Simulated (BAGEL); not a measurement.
# HF/aug-cc-pVDZ (density fitting with qzvpp-jkfit) run of C2H5N (N-methylmethanimine)

What is the energy change on altering one bond length of C2H5N (N-methylmethanimine) at HF/aug-cc-pVDZ (density fitting with qzvpp-jkfit)? 

The results are computed with BAGEL 1.2.2.

23 further runs of the same task are left out: 2 that didn't finish, 21 set aside as unsound or not needed.

**Experimental background.**

From NIST CCCBDB, for the gas: dipole moment 1.53 D.

How close the calculation comes is told below.

## Step 1: Starting point

The species is C2H5N (8 atoms), meant as a singlet with charge 0. SMILES: `C=NC`. Geometry: relaxed at PBE0-D4/def2-TZVP.

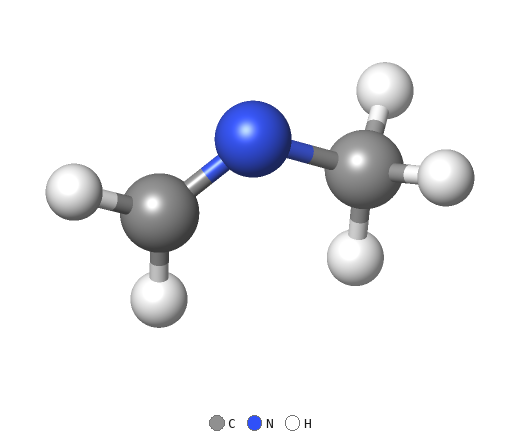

The structure, seen from a chosen angle (carbon grey, nitrogen blue, hydrogen white).

## Step 2: A single-point energy at HF/aug-cc-pVDZ (density fitting with qzvpp-jkfit)

Contents of job.json:

```json
{ "bagel" : [

{
  "title" : "molecule",
  "basis" : "aug-cc-pvdz.json",
  "df_basis" : "qzvpp-jkfit",
  "angstrom" : true,
  "geometry" : [
    { "atom" : "C", "xyz" : [   -0.710300,    0.748600,   -0.789300 ] },
    { "atom" : "N", "xyz" : [    0.446000,    0.313400,   -0.558400 ] },
    { "atom" : "C", "xyz" : [    0.623700,   -0.564000,    0.568100 ] },
    { "atom" : "H", "xyz" : [   -1.585200,    0.492200,   -0.173900 ] },
    { "atom" : "H", "xyz" : [   -0.872600,    1.413800,   -1.636900 ] },
    { "atom" : "H", "xyz" : [   -0.302900,   -0.759200,    1.127700 ] },
    { "atom" : "H", "xyz" : [    1.036200,   -1.514100,    0.218000 ] },
    { "atom" : "H", "xyz" : [    1.365100,   -0.130600,    1.244700 ] }
  ]
},
{ "title" : "hf" },
{ "title" : "print", "file" : "orbitals.molden", "orbitals" : true }

]}
```

The basis set aug-cc-pVDZ is read from a file made from the Basis Set Exchange's data (not shown).

Started as:

```sh
$ BAGEL_NUM_THREADS=1 BAGEL job.json > job.out
```

The log of the run:

```text
* using 1 threads per process

  ===============================================================
  ===============================================================

  *** Geometry ***

  { "atom" : "C", "xyz" : [     -1.342272,      1.414649,     -1.491561 ] },
  { "atom" : "N", "xyz" : [      0.842818,      0.592240,     -1.055223 ] },
  { "atom" : "C", "xyz" : [      1.178622,     -1.065806,      1.073553 ] },
  { "atom" : "H", "xyz" : [     -2.995594,      0.930123,     -0.328623 ] },
  { "atom" : "H", "xyz" : [     -1.648975,      2.671695,     -3.093293 ] },
  { "atom" : "H", "xyz" : [     -0.572398,     -1.434680,      2.131044 ] },
  { "atom" : "H", "xyz" : [      1.958134,     -2.861234,      0.411960 ] },
  { "atom" : "H", "xyz" : [      2.579665,     -0.246798,      2.352142 ] },

  Number of auxiliary basis functions:      317

  Since a DF basis is specified, we compute 2- and 3-index integrals:
    o Being stored without compression. Storage requirement is 0.033 GB

  Number of basis functions:      114
  Number of electrons      :       24

    * METHOD: MOLECULE                             0.34

  *** RHF ***

  === Nuclear Repulsion ===
    72.5132543014

      * DIIS with orbital gradients will be used.

  === RHF iteration (aug-cc-pvdz.json) ===
      0       -132.76846862          0.02294622           0.05
      1       -132.95919883          0.01773681           0.07
      2       -133.07688934          0.00220615           0.07
      3       -133.07975319          0.00100220           0.05
      4       -133.08030988          0.00016192           0.05
      5       -133.08033940          0.00005306           0.05
      6       -133.08034326          0.00001758           0.05
      7       -133.08034375          0.00000585           0.05
      8       -133.08034378          0.00000164           0.05
      9       -133.08034378          0.00000043           0.05
     10       -133.08034378          0.00000017           0.05
     11       -133.08034378          0.00000005           0.05
     12       -133.08034378          0.00000002           0.05
     13       -133.08034378          0.00000001           0.05
    * SCF iteration converged.

    * Permanent dipole moment:
           (    0.585294,     0.114347,    -0.332855) a.u.

    * METHOD: HF                                   0.90

    * METHOD: PRINT                                0.02

  ===============================================================
```

It took 1.6 s on 1 thread of Intel Xeon Platinum 8259CL at 2.50GHz (Skylake/Cascade Lake), shared host; peak memory 0.099 GiB.

## Step 3: The distorted shape

Contents of hf.json:

```json
{ "bagel": [

{
  "title": "molecule",
  "basis": "aug-cc-pvdz.json",
  "df_basis": "qzvpp-jkfit",
  "angstrom": true,
  "geometry": [
    { "atom": "C", "xyz": [      -0.579027,       0.787071,      -0.881637 ] },
    { "atom": "N", "xyz": [       0.577273,       0.351871,      -0.650737 ] },
    { "atom": "C", "xyz": [       0.754973,      -0.525529,       0.475763 ] },
    { "atom": "H", "xyz": [      -1.585200,       0.492200,      -0.173900 ] },
    { "atom": "H", "xyz": [      -0.741327,       1.452271,      -1.729237 ] },
    { "atom": "H", "xyz": [      -0.171627,      -0.720729,       1.035363 ] },
    { "atom": "H", "xyz": [       1.167473,      -1.475629,       0.125663 ] },
    { "atom": "H", "xyz": [       1.496373,      -0.092129,       1.152363 ] }
  ]
},

{ "title": "hf" },

{ "title": "print", "file": "orbitals.molden", "orbitals": true }

]}
```

The basis set aug-cc-pVDZ is read from a file made from the Basis Set Exchange's data (not shown).

Started as:

```sh
$ BAGEL_NUM_THREADS=1 BAGEL hf.json > hf.out
```

The log of the run:

```text
* using 1 threads per process

  ===============================================================
  ===============================================================

  *** Geometry ***

  { "atom" : "C", "xyz" : [     -1.094202,      1.487349,     -1.666052 ] },
  { "atom" : "N", "xyz" : [      1.090888,      0.664940,     -1.229715 ] },
  { "atom" : "C", "xyz" : [      1.426692,     -0.993106,      0.899062 ] },
  { "atom" : "H", "xyz" : [     -2.995594,      0.930123,     -0.328623 ] },
  { "atom" : "H", "xyz" : [     -1.400905,      2.744394,     -3.267784 ] },
  { "atom" : "H", "xyz" : [     -0.324328,     -1.361980,      1.956553 ] },
  { "atom" : "H", "xyz" : [      2.206204,     -2.788535,      0.237469 ] },
  { "atom" : "H", "xyz" : [      2.827735,     -0.174099,      2.177650 ] },

  Number of auxiliary basis functions:      317

  Since a DF basis is specified, we compute 2- and 3-index integrals:
    o Being stored without compression. Storage requirement is 0.033 GB

  Number of basis functions:      114
  Number of electrons      :       24

    * METHOD: MOLECULE                             0.21

  *** RHF ***

  === Nuclear Repulsion ===
    71.9580245172

      * DIIS with orbital gradients will be used.

  === RHF iteration (aug-cc-pvdz.json) ===
      0       -132.73970769          0.02337943           0.05
      1       -132.92509169          0.01901875           0.05
      2       -133.06219678          0.00231245           0.05
      3       -133.06545723          0.00105313           0.05
      4       -133.06610912          0.00018903           0.05
      5       -133.06615504          0.00006877           0.05
      6       -133.06616146          0.00002219           0.05
      7       -133.06616218          0.00000980           0.05
      8       -133.06616227          0.00000300           0.05
      9       -133.06616228          0.00000058           0.05
     10       -133.06616228          0.00000018           0.05
     11       -133.06616228          0.00000008           0.08
     12       -133.06616228          0.00000003           0.08
     13       -133.06616228          0.00000001           0.08
    * SCF iteration converged.

    * Permanent dipole moment:
           (    0.519121,     0.107863,    -0.303702) a.u.

    * METHOD: HF                                   0.98

    * METHOD: PRINT                                0.05

  ===============================================================
```

Wall time 1.5 s (1 thread of Intel Xeon Platinum 8259CL at 2.50GHz (Skylake/Cascade Lake), shared host); peak memory 0.1 GiB.

## Step 4: Outcome

At HF/aug-cc-pVDZ (density fitting with qzvpp-jkfit):

```
                                                         quantity          value
                                        first shape: total energy  -133.08034 Eh
                                       first shape: dipole moment         1.74 D
                                         first shape: HOMO energy      -11.11 eV
                                         first shape: LUMO energy        0.98 eV
                                       first shape: HOMO–LUMO gap       12.09 eV
                                    distorted shape: total energy  -133.06616 Eh
                                   distorted shape: dipole moment         1.55 D
                                     distorted shape: HOMO energy      -11.05 eV
                                     distorted shape: LUMO energy        1.00 eV
                                   distorted shape: HOMO–LUMO gap       12.05 eV
energy change with the C1–H4 bond stretched from 1.100 to 1.265 Å       0.386 eV
```

With the C1–H4 bond stretched from 1.100 to 1.265 Å the energy rises by 0.39 eV (37.2 kJ/mol). The first shape isn't relaxed at this level, so the change isn't measured from a minimum. The measured dipole moment is 1.53 D (NIST CCCBDB); the computed value is 0.21 D (13 %) too high.
